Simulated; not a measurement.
# CH₅NOSi: a spread of methods and bases

How do the results and run time of CH₅NOSi respond when the settings are drawn wide?

Method: the settings change from run to run; program: unnamed code, Gaussian basis.

**1. The relaxed structure**

The structure was relaxed beforehand with PBE0-D4 in a triple-zeta def2 set.

9 atoms, charge 0, spin multiplicity 1.

Atoms are counted from 1 here; the program's logs count them from 0.

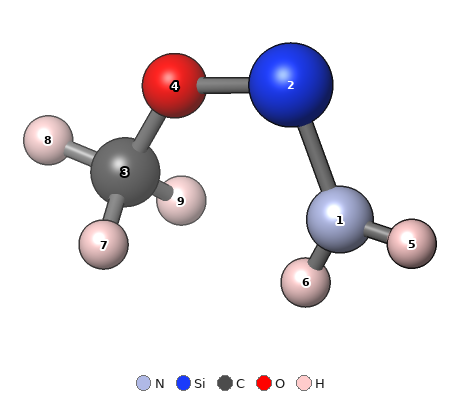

The geometry (nitrogen light blue, silicon blue, carbon dark grey, oxygen red, hydrogen pink); atoms are numbered from 1 in the order of the file.

Geometry (Å):

```mol
CH5NOSi
  3D, bonds by distance, orders not assigned

  9  8  0  0  0  0  0  0  0  0999 V2000
   -0.9692    0.9156    0.9947 N   0  0
   -0.4329   -0.5975    1.6040 Si  0  0
    0.7702   -0.6140   -0.8982 C   0  0
    0.4802   -1.1787    0.3557 O   0  0
   -1.5597    1.5065    1.5591 H   0  0
   -0.7700    1.3332    0.0978 H   0  0
    1.2991    0.3403   -0.7954 H   0  0
    1.4120   -1.3025   -1.4510 H   0  0
   -0.1412   -0.4493   -1.4839 H   0  0
  1  2  8  0
  1  5  8  0
  1  6  8  0
  2  4  8  0
  3  4  8  0
  3  7  8  0
  3  8  8  0
  3  9  8  0
M  END
```

**2. wB97M-V/x2c-TZVPPall**

Options: atoms shaken by 0.08 Å.

File in.yaml:

```yaml
crystal:
  periodic: [false, false, false]
  atoms:
    - {symbol: N, position_ang: [-0.950818, 0.924021, 0.943325]}
    - {symbol: Si, position_ang: [-0.452195, -0.541093, 1.606263]}
    - {symbol: C, position_ang: [0.698988, -0.633517, -0.963507]}
    - {symbol: O, position_ang: [0.596887, -1.132492, 0.309245]}
    - {symbol: H, position_ang: [-1.447834, 1.572244, 1.629960]}
    - {symbol: H, position_ang: [-0.850130, 1.233419, 0.171042]}
    - {symbol: H, position_ang: [1.348828, 0.325284, -0.763866]}
    - {symbol: H, position_ang: [1.398846, -1.327910, -1.450361]}
    - {symbol: H, position_ang: [-0.097026, -0.273921, -1.598936]}
basis:
  gaussian: {orbitals: x2c-TZVPPall}
hamiltonian: {xc: {name: wB97M-V}}
output: {forces: true}
```

The run is started by

```console
dft run in.yaml --threads 2 --pin off --events-out ev --progress --plain --max-ram 4352MiB
```

The log of the run:

```text
Functional definition: wB97M-V
  name "wB97M-V"
  cite "Mardirossian & Head-Gordon, J. Chem. Phys. 144, 214110 (2016) doi:10.1063/1.4952647"
  cite "Becke, J. Chem. Phys. 107, 8554 (1997) doi:10.1063/1.475007"
  cite "Vydrov & Van Voorhis, J. Chem. Phys. 133, 244103 (2010) doi:10.1063/1.3521275"
  # Of w^i u^j: cxij and so on, Table III.
  parameter omega = 0.3/bohr
  parameter cx = 0.15
  parameter cx01 = 1.007
  parameter cx10 = 0.259
  parameter css00 = 0.443
  parameter css04 = -1.437
  parameter css10 = -4.535
  parameter css20 = -3.390
  parameter css43 = 4.278
  parameter cos00 = 1.000
  parameter cos10 = 1.358
  parameter cos20 = 2.924
  parameter cos21 = -8.812
  parameter cos60 = -1.390
  parameter cos61 = 9.142
  parameter b = 6.0
  parameter c = 0.01
  gx(w, u) = 1 - cx + cx01*u + cx10*w
  gss(w, u) = css00 + css04*u^4 + css10*w + css20*w^2 + css43*w^4*u^3
  gos(w, u) = cos00 + cos10*w + (cos20 + cos21*u)*w^2 + (cos60 + cos61*u)*w^6
  exchange = spin_sum(e_x_unif_sr(omega)*gx(b97_w, b97_u_x)) + cx*exact_x_sr(omega) + exact_x_lr(omega)
  correlation = spin_sum(e_c_pw_mod_same_spin*gss(b97_w, b97_u_same))
      + integral(e_c_pw_mod_opposite_spin*gos(b97_w_opposite, b97_u_opposite)) + vv10(b, c)
1083 factors; their error is unknown
253 factors; integrals over basis functions are off by at most 1.1e-5 eV
mean field evaluation 1: about -12542.8800 eV, gradient 6.8e1 eV
mean field evaluation 2: about -12541.2930 eV, gradient 7.5e1 eV
mean field evaluation 4: about -12551.3986 eV, gradient 3.9e0 eV
mean field evaluation 8: about -12551.4345 eV, gradient 6.5e-2 eV
mean field evaluation 16: about -12551.4321 eV, gradient 6.8e-5 eV
mean field -12551.43205756 eV, -461.2566204491 hartree, gradient 6.8e-5 eV, S^2 0.000000; 0 other end points of the search recorded, 0 dependent functions left out
the calculation of the forces begins
reference -12551.43210098 eV, -461.2566220449 hartree; 20, 20 occupied and 185, 185 virtual orbitals, 1083 factors
Total energy: -12551.43210098 eV, -461.2566220449 hartree
Relativity: scalar
Atom 0 at    -0.950818     0.924021     0.943325 Å, force    -2.930695    -3.227022    13.893658 eV/Å
Atom 1 at    -0.452195    -0.541093     1.606263 Å, force     1.700792    -1.386175    -1.134010 eV/Å
Atom 2 at     0.698988    -0.633517    -0.963507 Å, force     4.304831     2.533602     0.179450 eV/Å
Atom 3 at     0.596887    -1.132492     0.309245 Å, force    -3.144971    -0.488755     2.821989 eV/Å
Atom 4 at    -1.447834     1.572244     1.629960 Å, force     0.900408    -1.247747    -1.696946 eV/Å
Atom 5 at    -0.850130     1.233419     0.171042 Å, force     1.663442     5.273948   -12.530365 eV/Å
Atom 6 at     1.348828     0.325284    -0.763866 Å, force    -0.903730    -1.154189    -1.156100 eV/Å
Atom 7 at     1.398846    -1.327910    -1.450361 Å, force    -0.604666     0.322505    -0.639623 eV/Å
Atom 8 at    -0.097026    -0.273921    -1.598936 Å, force    -0.985412    -0.626167     0.261946 eV/Å
Dipole moment:    -0.246144     0.479314    -0.177076 e Å
```

Wall time 13 s (2 threads of Arm Neoverse V1, shared host); peak memory 0.57 GiB.

Largest force 14.561 eV/Å, dipole 2.72 D.

**3. BLYP/def2-TZVP**

This run has atoms shaken by 0.15 Å, finite nuclei.

File in.yaml:

```yaml
crystal:
  periodic: [false, false, false]
  atoms:
    - {symbol: N, position_ang: [-1.119043, 0.948730, 0.968752]}
    - {symbol: Si, position_ang: [-0.256237, -0.850369, 1.555653]}
    - {symbol: C, position_ang: [0.508187, -0.332966, -1.074068]}
    - {symbol: O, position_ang: [0.224816, -1.153031, 0.076292]}
    - {symbol: H, position_ang: [-1.635993, 1.454772, 1.697702]}
    - {symbol: H, position_ang: [-0.753396, 1.131154, 0.218670]}
    - {symbol: H, position_ang: [1.444919, 0.073074, -0.966083]}
    - {symbol: H, position_ang: [1.498474, -1.502955, -1.786154]}
    - {symbol: H, position_ang: [-0.165844, -0.386744, -1.718142]}
basis:
  gaussian: {orbitals: def2-TZVP, nuclear_model: gaussian}
hamiltonian: {xc: {name: BLYP}}
output: {forces: true}
```

Launched as before.

The log of the run:

```text
Functional definition: BLYP
  name "BLYP"
  cite "Becke, Phys. Rev. A 38, 3098 (1988) doi:10.1103/PhysRevA.38.3098"
  cite "Lee, Yang & Parr, Phys. Rev. B 37, 785 (1988) doi:10.1103/PhysRevB.37.785"
  parameter beta = 0.0042
  parameter a = 0.04918
  parameter b = 0.132
  parameter c = 0.2533
  parameter d = 0.349
  exchange = b88_x(beta = beta)
  correlation = lyp_c(a = a, b = b, c = c, d = d)
958 factors; their error is unknown
mean field evaluation 1: about -12504.6930 eV, gradient 1.1e2 eV
mean field evaluation 2: about -12365.5847 eV, gradient 2.2e2 eV
mean field evaluation 4: about -12516.8096 eV, gradient 6.8e1 eV
mean field evaluation 8: about -12529.5776 eV, gradient 1.1e0 eV
mean field evaluation 16: about -12529.5509 eV, gradient 1.5e-3 eV
mean field -12529.55090312 eV, -460.4525028550 hartree, gradient 2.0e-5 eV, S^2 0.000000; 0 other end points of the search recorded, 0 dependent functions left out
the calculation of the forces begins
reference -12529.55122698 eV, -460.4525147568 hartree; 20, 20 occupied and 140, 140 virtual orbitals, 958 factors
Total energy: -12529.55122698 eV, -460.4525147568 hartree
Atom 0 at    -1.119043     0.948730     0.968752 Å, force    -3.876003    -6.580432    12.742935 eV/Å
Atom 1 at    -0.256237    -0.850369     1.555653 Å, force    -2.496907     3.289851     1.254147 eV/Å
Atom 2 at     0.508187    -0.332966    -1.074068 Å, force     6.765576    -6.210420     4.970345 eV/Å
Atom 3 at     0.224816    -1.153031     0.076292 Å, force     0.852674     0.078704    -2.354999 eV/Å
Atom 4 at    -1.635993     1.454772     1.697702 Å, force     0.614365     0.453629    -1.297791 eV/Å
Atom 5 at    -0.753396     1.131154     0.218670 Å, force     4.314988     3.959307   -10.134491 eV/Å
Atom 6 at     1.444919     0.073074    -0.966083 Å, force     1.428553     2.403742     0.000491 eV/Å
Atom 7 at     1.498474    -1.502955    -1.786154 Å, force    -1.807480     2.012104     0.551870 eV/Å
Atom 8 at    -0.165844    -0.386744    -1.718142 Å, force    -5.795766     0.593516    -5.732508 eV/Å
Dipole moment:     0.084895     0.211942    -0.099996 e Å
```

It took 2.4 s on 2 threads of Arm Neoverse V1, shared host.

Largest force 14.856 eV/Å, dipole 1.20 D.

**4. HSE06/cc-pVDZ**

Set apart from the defaults: atoms shaken by 0.08 Å, the search for lower states set to off.

File in.yaml:

```yaml
crystal:
  periodic: [false, false, false]
  atoms:
    - {symbol: N, position_ang: [-1.008736, 1.032330, 1.004878]}
    - {symbol: Si, position_ang: [-0.559149, -0.754441, 1.587699]}
    - {symbol: C, position_ang: [0.826459, -0.605311, -0.872459]}
    - {symbol: O, position_ang: [0.479097, -1.171657, 0.503507]}
    - {symbol: H, position_ang: [-1.601619, 1.486154, 1.596317]}
    - {symbol: H, position_ang: [-0.715024, 1.235655, 0.119086]}
    - {symbol: H, position_ang: [1.329880, 0.273524, -0.702962]}
    - {symbol: H, position_ang: [1.389507, -1.194025, -1.466136]}
    - {symbol: H, position_ang: [0.064848, -0.388668, -1.491656]}
basis:
  gaussian: {orbitals: cc-pVDZ}
hamiltonian: {xc: {name: HSE06}}
scf: {lower_state_search: off}
```

Launched as before.

The log of the run:

```text
Functional definition: HSE06
  name "HSE06"
  cite "Heyd, Scuseria & Ernzerhof, J. Chem. Phys. 118, 8207 (2003) doi:10.1063/1.1564060"
  cite "Krukau, Vydrov, Izmaylov & Scuseria, J. Chem. Phys. 125, 224106 (2006) doi:10.1063/1.2404663"
  cite "Heyd & Scuseria, J. Chem. Phys. 120, 7274 (2004) doi:10.1063/1.1668634"
  cite "Ernzerhof & Perdew, J. Chem. Phys. 109, 3313 (1998) doi:10.1063/1.476928"
  cite "Perdew, Burke & Ernzerhof, Phys. Rev. Lett. 77, 3865 (1996) doi:10.1103/PhysRevLett.77.3865"
  parent pbe
  parameter a = 0.25
  parameter omega = 0.11/bohr
  # The whole range is PBE's own exchange, as in plane waves. The composition of these papers is wPBEh.
  exchange = pbe_x - a*pbe_x_sr(omega) + a*exact_x_sr(omega)
  correlation = pbe_c
these checks for a lower state are left out or cut short: stability, starts, cluster_reference, orbital_swaps, neighbouring_geometries, increment
791 factors; integrals over basis functions are off by at most 1.2e-3 eV
86 factors; integrals over basis functions are off by at most 3.6e-7 eV
mean field evaluation 1: about -12513.0782 eV, gradient 6.9e1 eV
mean field evaluation 2: about -12480.9782 eV, gradient 1.2e2 eV
mean field evaluation 4: about -12522.5483 eV, gradient 1.2e1 eV
mean field evaluation 8: about -12523.0435 eV, gradient 1.4e0 eV
mean field evaluation 16: about -12523.0486 eV, gradient 1.1e-4 eV
mean field -12523.04859509 eV, -460.2135474425 hartree, gradient 6.2e-6 eV, S^2 0.000000; 0 other end points of the search recorded, 0 dependent functions left out
reference -12523.04862869 eV, -460.2135486773 hartree; 20, 20 occupied and 65, 65 virtual orbitals, 791 factors
Total energy: -12523.04862869 eV, -460.2135486773 hartree
Checks for a lower state left out: stability, starts, cluster_reference, orbital_swaps, neighbouring_geometries, increment
```

Run time: 1 s. Hardware: 2 threads of Arm Neoverse V1, shared host.

**5. HSE06/STO-3G**

This run has D4 dispersion.

File in.yaml:

```yaml
crystal:
  periodic: [false, false, false]
  atoms:
    - {symbol: N, position_ang: [-0.969231, 0.915643, 0.994741]}
    - {symbol: Si, position_ang: [-0.432925, -0.597463, 1.603964]}
    - {symbol: C, position_ang: [0.770244, -0.613983, -0.898204]}
    - {symbol: O, position_ang: [0.480177, -1.178671, 0.355742]}
    - {symbol: H, position_ang: [-1.559704, 1.506502, 1.559083]}
    - {symbol: H, position_ang: [-0.770037, 1.333174, 0.097816]}
    - {symbol: H, position_ang: [1.299055, 0.340276, -0.795367]}
    - {symbol: H, position_ang: [1.411983, -1.302518, -1.451007]}
    - {symbol: H, position_ang: [-0.141163, -0.449260, -1.483867]}
basis:
  gaussian: {orbitals: STO-3G}
hamiltonian: {xc: {name: HSE06}, dispersion: d4}
output: {forces: true}
```

Launched as before.

The log of the run:

```text
Functional definition: HSE06
  name "HSE06"
  cite "Heyd, Scuseria & Ernzerhof, J. Chem. Phys. 118, 8207 (2003) doi:10.1063/1.1564060"
  cite "Krukau, Vydrov, Izmaylov & Scuseria, J. Chem. Phys. 125, 224106 (2006) doi:10.1063/1.2404663"
  cite "Heyd & Scuseria, J. Chem. Phys. 120, 7274 (2004) doi:10.1063/1.1668634"
  cite "Ernzerhof & Perdew, J. Chem. Phys. 109, 3313 (1998) doi:10.1063/1.476928"
  cite "Perdew, Burke & Ernzerhof, Phys. Rev. Lett. 77, 3865 (1996) doi:10.1103/PhysRevLett.77.3865"
  parent pbe
  parameter a = 0.25
  parameter omega = 0.11/bohr
  # The whole range is PBE's own exchange, as in plane waves. The composition of these papers is wPBEh.
  exchange = pbe_x - a*pbe_x_sr(omega) + a*exact_x_sr(omega)
  correlation = pbe_c
376 factors; integrals over basis functions are off by at most 3.0e-5 eV
67 factors; integrals over basis functions are off by at most 1.9e-7 eV
mean field evaluation 1: about -12370.4514 eV, gradient 2.4e1 eV
mean field evaluation 2: about -12368.7693 eV, gradient 3.4e1 eV
mean field evaluation 4: about -12372.1744 eV, gradient 7.3e-1 eV
mean field evaluation 8: about -12372.1682 eV, gradient 3.8e-2 eV
mean field -12372.16825238 eV, -454.6687971183 hartree, gradient 1.7e-5 eV, S^2 0.000000; 0 other end points of the search recorded, 0 dependent functions left out
the calculation of the forces begins
reference -12372.16827515 eV, -454.6687979549 hartree; 20, 20 occupied and 9, 9 virtual orbitals, 376 factors
Total energy: -12372.30038972 eV, -454.6736530758 hartree
Atom 0 at    -0.969231     0.915643     0.994741 Å, force     0.719788    -1.534922     0.248513 eV/Å
Atom 1 at    -0.432925    -0.597463     1.603964 Å, force    -0.561102     0.206493     0.940884 eV/Å
Atom 2 at     0.770244    -0.613983    -0.898204 Å, force    -0.274840     0.473700     0.032834 eV/Å
Atom 3 at     0.480177    -1.178671     0.355742 Å, force     0.395397    -1.282208     0.638985 eV/Å
Atom 4 at    -1.559704     1.506502     1.559083 Å, force    -0.783156     0.893530     0.619517 eV/Å
Atom 5 at    -0.770037     1.333174     0.097816 Å, force     0.163377     0.725675    -1.173623 eV/Å
Atom 6 at     1.299055     0.340276    -0.795367 Å, force     0.294965     0.601655    -0.271027 eV/Å
Atom 7 at     1.411983    -1.302518    -1.451007 Å, force     0.398560    -0.330711    -0.454685 eV/Å
Atom 8 at    -0.141163    -0.449260    -1.483867 Å, force    -0.352988     0.246788    -0.581398 eV/Å
Dipole moment:    -0.108423     0.361201    -0.185764 e Å
```

It took 0.8 s on 2 threads of Arm Neoverse V1, shared host.

Largest force 1.713 eV/Å, dipole 2.02 D.

**6. PBE0/def2-mTZVPP**

This run has the search for lower states set to off.

Edit in.yaml of step 5 so:

```diff
@@ -13,4 +13,4 @@
 basis:
-  gaussian: {orbitals: STO-3G}
-hamiltonian: {xc: {name: HSE06}, dispersion: d4}
-output: {forces: true}
+  gaussian: {orbitals: def2-mTZVPP}
+hamiltonian: {xc: {name: PBE0}}
+scf: {lower_state_search: off}
```

Same command.

The log of the run:

```text
Functional definition: PBE0
  name "PBE0"
  cite "Adamo & Barone, J. Chem. Phys. 110, 6158 (1999) doi:10.1063/1.478522"
  cite "Perdew, Burke & Ernzerhof, Phys. Rev. Lett. 77, 3865 (1996) doi:10.1103/PhysRevLett.77.3865"
  parent pbe
  parameter a = 0.25
  parameter kappa = 0.804
  parameter beta = 0.06672455060314922
  exchange = (1 - a)*pbe_x(kappa = kappa, mu = beta*pi^2/3) + a*exact_x
  correlation = pbe_c(beta = beta)
these checks for a lower state are left out or cut short: stability, starts, cluster_reference, orbital_swaps, neighbouring_geometries, increment
1037 factors; their error is unknown
mean field evaluation 1: about -12517.4458 eV, gradient 7.3e1 eV
mean field evaluation 2: about -12501.8300 eV, gradient 1.1e2 eV
mean field evaluation 4: about -12527.1347 eV, gradient 6.2e0 eV
mean field evaluation 8: about -12527.2729 eV, gradient 2.1e-1 eV
mean field evaluation 16: about -12527.2730 eV, gradient 2.5e-6 eV
mean field -12527.27298281 eV, -460.3687908278 hartree, gradient 2.6e-6 eV, S^2 0.000000; 0 other end points of the search recorded, 0 dependent functions left out
reference -12527.27300658 eV, -460.3687917012 hartree; 20, 20 occupied and 99, 99 virtual orbitals, 1037 factors
Total energy: -12527.27300658 eV, -460.3687917012 hartree
Checks for a lower state left out: stability, starts, cluster_reference, orbital_swaps, neighbouring_geometries, increment
```

Wall time 1.1 s (2 threads of Arm Neoverse V1, shared host).

**7. LC-wPBE/aug-pcseg-2**

This run has atoms shaken by 0.08 Å, density fitting with def2-universal-jkfit, a grid of angular degree 47.

File in.yaml:

```yaml
crystal:
  periodic: [false, false, false]
  atoms:
    - {symbol: N, position_ang: [-0.918203, 0.885240, 0.948075]}
    - {symbol: Si, position_ang: [-0.375882, -0.614655, 1.535371]}
    - {symbol: C, position_ang: [0.730693, -0.688981, -0.790070]}
    - {symbol: O, position_ang: [0.424850, -1.166943, 0.480465]}
    - {symbol: H, position_ang: [-1.679570, 1.430903, 1.424684]}
    - {symbol: H, position_ang: [-0.790581, 1.465730, 0.060267]}
    - {symbol: H, position_ang: [1.396857, 0.263648, -0.884009]}
    - {symbol: H, position_ang: [1.402458, -1.347034, -1.454235]}
    - {symbol: H, position_ang: [-0.140988, -0.464768, -1.349088]}
basis:
  gaussian: {orbitals: aug-pcseg-2, fitting: {mean_field: def2-universal-jkfit}, final_grid: {core_spheres: 20, valence_spheres: 16, degree: 47}}
hamiltonian: {xc: {name: LC-wPBE}}
output: {forces: true}
```

The command is unchanged.

The log of the run:

```text
Functional definition: LC-wPBE
  name "LC-wPBE"
  cite "Vydrov & Scuseria, J. Chem. Phys. 125, 234109 (2006) doi:10.1063/1.2409292"
  cite "Heyd & Scuseria, J. Chem. Phys. 120, 7274 (2004) doi:10.1063/1.1668634"
  cite "Ernzerhof & Perdew, J. Chem. Phys. 109, 3313 (1998) doi:10.1063/1.476928"
  cite "Perdew, Burke & Ernzerhof, Phys. Rev. Lett. 77, 3865 (1996) doi:10.1103/PhysRevLett.77.3865"
  parent pbe
  parameter omega = 0.4/bohr
  exchange = pbe_x_sr(omega) + exact_x_lr(omega)
  correlation = pbe_c
447 factors; integrals over basis functions are off by at most 1.1e0 eV
447 factors; integrals over basis functions are off by at most 1.3e-2 eV
mean field evaluation 1: about -12521.6093 eV, gradient 6.7e1 eV
mean field evaluation 2: about -12521.8736 eV, gradient 6.6e1 eV
mean field evaluation 4: about -12529.5824 eV, gradient 1.9e0 eV
mean field evaluation 8: about -12529.5932 eV, gradient 6.6e-2 eV
mean field -12529.59319619 eV, -460.4540570968 hartree, gradient 6.8e-5 eV, S^2 0.000000; 0 other end points of the search recorded, 0 dependent functions left out
the calculation of the forces begins
reference -12529.59319620 eV, -460.4540570972 hartree; 20, 20 occupied and 283, 283 virtual orbitals, 447 factors
Total energy: -12529.59319620 eV, -460.4540570972 hartree
Atom 0 at    -0.918203     0.885240     0.948075 Å, force    -1.762360     3.469728    -1.595060 eV/Å
Atom 1 at    -0.375882    -0.614655     1.535371 Å, force    -6.389751     3.651934     9.058499 eV/Å
Atom 2 at     0.730693    -0.688981    -0.790070 Å, force     3.478056     0.811250    -2.345671 eV/Å
Atom 3 at     0.424850    -1.166943     0.480465 Å, force     6.856113    -3.927718    -8.743821 eV/Å
Atom 4 at    -1.679570     1.430903     1.424684 Å, force     1.296811    -1.227632    -0.156998 eV/Å
Atom 5 at    -0.790581     1.465730     0.060267 Å, force     0.223174    -1.646317     1.576892 eV/Å
Atom 6 at     1.396857     0.263648    -0.884009 Å, force    -1.323817    -1.251689     1.183845 eV/Å
Atom 7 at     1.402458    -1.347034    -1.454235 Å, force    -1.342186     0.084270     1.482466 eV/Å
Atom 8 at    -0.140988    -0.464768    -1.349088 Å, force    -1.036039     0.036174    -0.460151 eV/Å
Dipole moment:     0.041800     0.395365    -0.643514 e Å
```

It took 10 s on 2 threads of Arm Neoverse V1, shared host; peak memory 0.68 GiB.

Largest force 11.785 eV/Å, dipole 3.63 D.

(Part 1 of 2 ends here.)
